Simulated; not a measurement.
**MgGeH (quartet): correlated methods under varied settings at distance Mg2–H3 = 1.531 Å**

Aim: run MgGeH (quartet) at one geometry under a spread of methods and options, and see what each costs and gives.

Program: an electronic-structure code, Gaussian basis. Level of theory: the settings change from run to run. These are calculated values, not measurements.

18 further runs of the same task are left out: 15 that didn't finish, 3 set aside as unsound or not needed.

**1. The system**

The geometry derives from a PBE0/def2-TZVP stationary point (not a proven minimum). One bond is set to the value named and the two fragments are kept rigid. No spin-orbit coupling is included. The filled d shell of Ge may be among the frozen orbitals whatever the setting's name suggests; the logs give the count.

3 atoms, charge 0, spin multiplicity 4.

Atoms are counted from 1 here; the program's logs count them from 0.

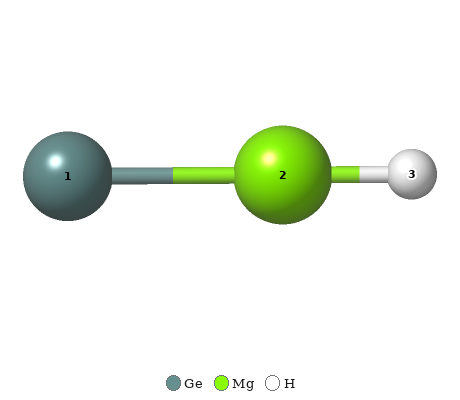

The structure; germanium teal, magnesium green, hydrogen white; atoms are numbered from 1 in the order of the file.

**2. MP2 on UHF/6-31G***

File in.yaml:

```yaml
crystal:
  periodic: [false, false, false]
  atoms:
    - {symbol: Ge, position_ang: [0.000000, 0.000000, 2.212079]}
    - {symbol: Mg, position_ang: [0.000000, 0.000000, -0.340539]}
    - {symbol: H, position_ang: [0.000000, 0.000000, -1.871539]}
basis:
  gaussian: {orbitals: "6-31G*"}
magnetization: {spin_polarized: true, initial_magnetization: 3}
correlation: {method: mp2, electrons: outside_noble_gas}
```

Launch:

```console
> dft run in.yaml --threads 1 --pin off --events-out ev --progress --plain --max-ram 2393MiB
```

The log of the run:

```text
Functional definition: HF
  name "HF"
  cite "Fock, Z. Phys. 61, 126 (1930) doi:10.1007/BF01340294"
  parent pbe
  exchange = exact_x
  correlation = 0
479 factors; integrals over basis functions are off by at most 6.3e-4 eV
mean field evaluation 1: about -61910.8260 eV, gradient 6.4e0 eV
mean field evaluation 2: about -61910.8652 eV, gradient 6.4e0 eV
mean field evaluation 4: about -61911.7116 eV, gradient 1.5e0 eV
mean field evaluation 8: about -61911.7636 eV, gradient 1.8e-1 eV
mean field -61911.76526035 eV, -2275.2154080162 hartree, gradient 2.9e-6 eV, S^2 3.755145; 0 other end points of the search recorded, 0 dependent functions left out
19 core orbitals not correlated: weight in the atoms' cores, before any rotation towards them, 1.000 or more for the frozen orbitals, at most 0.000 for the correlated occupied ones
reference -61911.76526035 eV, -2275.2154080162 hartree; 5, 2 occupied and 32, 35 virtual orbitals, 479 factors
second order -1.96207558 eV of doubles, -0.00000000 eV of singles
Total energy: -61913.72733593 eV, -2275.2875129637 hartree
```

Wall time 0.81 s (1 thread of Arm Neoverse V1, shared host).

From the report: ⟨S²⟩ of the determinant 3.755 (pure quartet: 3.75).

**3. CCSDT(Q)/B on ROHF/6-31G**

File in.yaml:

```yaml
crystal:
  periodic: [false, false, false]
  atoms:
    - {symbol: Ge, position_ang: [0.000000, 0.000000, 2.212079]}
    - {symbol: Mg, position_ang: [0.000000, 0.000000, -0.340539]}
    - {symbol: H, position_ang: [0.000000, 0.000000, -1.871539]}
basis:
  gaussian: {orbitals: 6-31G}
magnetization: {spin_polarized: false, initial_magnetization: 3}
correlation: {method: ccsdt_q_b, electrons: outside_noble_gas}
output: {forces: true}
```

Same command.

The log of the run (excerpt; [...] marks lines left out):

```text
Functional definition: HF
  name "HF"
  cite "Fock, Z. Phys. 61, 126 (1930) doi:10.1007/BF01340294"
  parent pbe
[...]
714 factors; integrals over basis functions are off by at most 1.7e-7 eV
[...]
mean field -61910.17239650 eV, -2275.1568713494 hartree, gradient 1.4e-6 eV, S^2 3.750000; 0 other end points of the search recorded, 0 dependent functions left out
[...]
19 core orbitals not correlated: weight in the atoms' cores, before any rotation towards them, 0.999 or more for the frozen orbitals, at most 0.000 for the correlated occupied ones
reference -61910.17239650 eV, -2275.1568713494 hartree; 5, 2 occupied and 20, 23 virtual orbitals, 714 factors
second order -0.99719599 eV of doubles, -0.01671811 eV of singles
cycle   1  -1.26865921 eV  change   -2.5e-1 eV  update   5.8e-2
[...]
cycle  15  -1.46515172 eV  change    8.7e-7 eV  update   6.3e-7
perturbative correction -0.00084988 eV, -0.0000312324 hartree
[...]
Total energy: -61911.63839809 eV, -2275.2107459142 hartree
Atom 0 at     0.000000     0.000000     2.212079 Å, force    -0.000000    -0.000000     0.357746 eV/Å
Atom 1 at     0.000000     0.000000    -0.340539 Å, force     0.000000     0.000000     2.210160 eV/Å
Atom 2 at     0.000000     0.000000    -1.871539 Å, force    -0.000000    -0.000000    -2.567906 eV/Å
Dipole moment:    -0.000000     0.000000    -0.167348 e Å
```

Run time: 19 s. Hardware: 1 thread of Arm Neoverse V1, shared host.

From the report: correlation -1.4660 eV; T1 0.026; largest double amplitude 0.04.

**4. HF/def2-SVP**

Edit in.yaml of step 3 so:

```diff
@@ -7,5 +7,5 @@
 basis:
-  gaussian: {orbitals: 6-31G}
+  gaussian: {orbitals: def2-SVP}
 magnetization: {spin_polarized: false, initial_magnetization: 3}
-correlation: {method: ccsdt_q_b, electrons: outside_noble_gas}
-output: {forces: true}
+hamiltonian: {xc: hf}
+output: {forces: true, orbitals: {seedname: orbitals}}
```

The command is unchanged.

The log of the run (excerpt; [...] marks lines left out):

```text
Functional definition: HF
  name "HF"
  cite "Fock, Z. Phys. 61, 126 (1930) doi:10.1007/BF01340294"
  parent pbe
[...]
511 factors; integrals over basis functions are off by at most 8.1e-4 eV
[...]
mean field -61910.70949946 eV, -2275.1766095191 hartree, gradient 4.4e-5 eV, S^2 3.750000; 0 other end points of the search recorded, 0 dependent functions left out
[...]
reference -61910.70949946 eV, -2275.1766095191 hartree; 24, 21 occupied and 31, 34 virtual orbitals, 511 factors
Total energy: -61910.70949946 eV, -2275.1766095191 hartree
Atom 0 at     0.000000     0.000000     2.212079 Å, force    -0.000000    -0.000000     0.170333 eV/Å
Atom 1 at     0.000000     0.000000    -0.340539 Å, force     0.000000     0.000000     2.026479 eV/Å
Atom 2 at     0.000000     0.000000    -1.871539 Å, force     0.000000    -0.000000    -2.196812 eV/Å
Dipole moment:     0.000000     0.000000    -0.171790 e Å
```

Run time: 0.75 s. Hardware: 1 thread of Arm Neoverse V1, shared host.

**5. NEVPT2(9,6)/STO-3G**

Edit in.yaml of step 4 so:

```diff
@@ -7,5 +7,5 @@
 basis:
-  gaussian: {orbitals: def2-SVP}
+  gaussian: {orbitals: STO-3G, fitting: {mean_field: def2-universal-jkfit}}
 magnetization: {spin_polarized: false, initial_magnetization: 3}
-hamiltonian: {xc: hf}
-output: {forces: true, orbitals: {seedname: orbitals}}
+correlation: {method: sc_nevpt2, electrons: valence, active_space: {window: {electrons: 9, orbitals: 6}}}
+output: {forces: true}
```

Same command.

The log of the run (excerpt; [...] marks lines left out):

```text
Functional definition: HF
  name "HF"
  cite "Fock, Z. Phys. 61, 126 (1930) doi:10.1007/BF01340294"
  parent pbe
[...]
396 factors; integrals over basis functions are off by at most 1.6e-2 eV
[...]
mean field -61207.68438552 eV, -2249.3409131092 hartree, gradient 7.2e-7 eV, S^2 3.750000; 0 other end points of the search recorded, 0 dependent functions left out
reference -61207.68438552 eV, -2249.3409131092 hartree; 24, 21 occupied and 4, 7 virtual orbitals, 396 factors
state -61207.68548657 eV, -2249.3409535720 hartree
state -61207.68548657 eV, -2249.3409535720 hartree; corrected -61208.71893424 eV, -2249.3789320733 hartree
WARN: 3 active orbitals are nearly empty or full. The corrections depend on them more than the energy does, and are more stable in an active space without them
[...]
Total energy: -61208.71893424 eV, -2249.3789320733 hartree
Atom 0 at     0.000000     0.000000     2.212079 Å, force     0.000000    -0.000000    -2.402731 eV/Å
Atom 1 at     0.000000     0.000000    -0.340539 Å, force     0.000000    -0.000000     2.800596 eV/Å
Atom 2 at     0.000000     0.000000    -1.871539 Å, force    -0.000000     0.000000    -0.397866 eV/Å
Dipole moment:     0.000000    -0.000000    -0.348996 e Å
```

Run time: 1.4 s. Hardware: 1 thread of Arm Neoverse V1, shared host.

From the report: 8 determinants; active occupations 2.00, 2.00, 2.00, 1.00, 1.00, 1.00. The report marks this result as in doubt.

**6. MP2 on ROHF/6-31G**

File in.yaml:

```yaml
crystal:
  periodic: [false, false, false]
  atoms:
    - {symbol: Ge, position_ang: [0.000000, 0.000000, 2.212079]}
    - {symbol: Mg, position_ang: [0.000000, 0.000000, -0.340539]}
    - {symbol: H, position_ang: [0.000000, 0.000000, -1.871539]}
basis:
  gaussian: {orbitals: 6-31G}
magnetization: {spin_polarized: false, initial_magnetization: 3}
correlation: {method: mp2, electrons: valence}
accuracy: high
output: {forces: true}
```

Launched as before.

The log of the run (excerpt; [...] marks lines left out):

```text
Functional definition: HF
  name "HF"
  cite "Fock, Z. Phys. 61, 126 (1930) doi:10.1007/BF01340294"
  parent pbe
[...]
712 factors; integrals over basis functions are off by at most 3.8e-9 eV
[...]
mean field -61910.17239654 eV, -2275.1568713509 hartree, gradient 1.2e-8 eV, S^2 3.750000; 0 other end points of the search recorded, 0 dependent functions left out
10 core orbitals not correlated: weight in the atoms' cores, before any rotation towards them, 1.000 or more for the frozen orbitals, at most 0.000 for the correlated occupied ones
reference -61910.17239654 eV, -2275.1568713509 hartree; 14, 11 occupied and 20, 23 virtual orbitals, 712 factors
second order -5.32709286 eV of doubles, -0.01953341 eV of singles
[...]
Total energy: -61915.51902281 eV, -2275.3533562421 hartree
Atom 0 at     0.000000     0.000000     2.212079 Å, force     0.000000    -0.000000     0.245646 eV/Å
Atom 1 at     0.000000     0.000000    -0.340539 Å, force    -0.000000     0.000000     2.233659 eV/Å
Atom 2 at     0.000000     0.000000    -1.871539 Å, force     0.000000    -0.000000    -2.479305 eV/Å
Dipole moment:     0.000000    -0.000000    -0.200498 e Å
```

Run time: 2.6 s. Hardware: 1 thread of Arm Neoverse V1, shared host.

**7. The runs in one table**

Where basis and cores are those of an earlier FCI/6-31G run (-61911.6384 eV), and the state is the same kind, the miss against it is given. † marks a result that the program doubts.

```
                   level         correlated  functions  energy (eV)  from FCI (meV)    time
       MP2 on UHF/6-31G*  outside noble gas         56  -61913.7273                  0.81 s
CCSDT(Q)/B on ROHF/6-31G  outside noble gas         44  -61911.6384             0.0    19 s
             HF/def2-SVP                            55  -61910.7095                  0.75 s
    NEVPT2(9,6)/STO-3G †            valence         28  -61208.7189                   1.4 s
       MP2 on ROHF/6-31G            valence         44  -61915.5190                   2.6 s
```

**8. Results**

| quantity | value |
| --- | --- |
| runs | 5 |
| quickest | HF/def2-SVP, 0.75 s |
| slowest | CCSDT(Q)/B on ROHF/6-31G, 19 s |

Total energies in different bases, with other cores or another treatment of relativity can't be set against each other. CCSDT(Q)/B on ROHF/6-31G took 25 times as long as HF/def2-SVP; the jobs differ in more than the method.
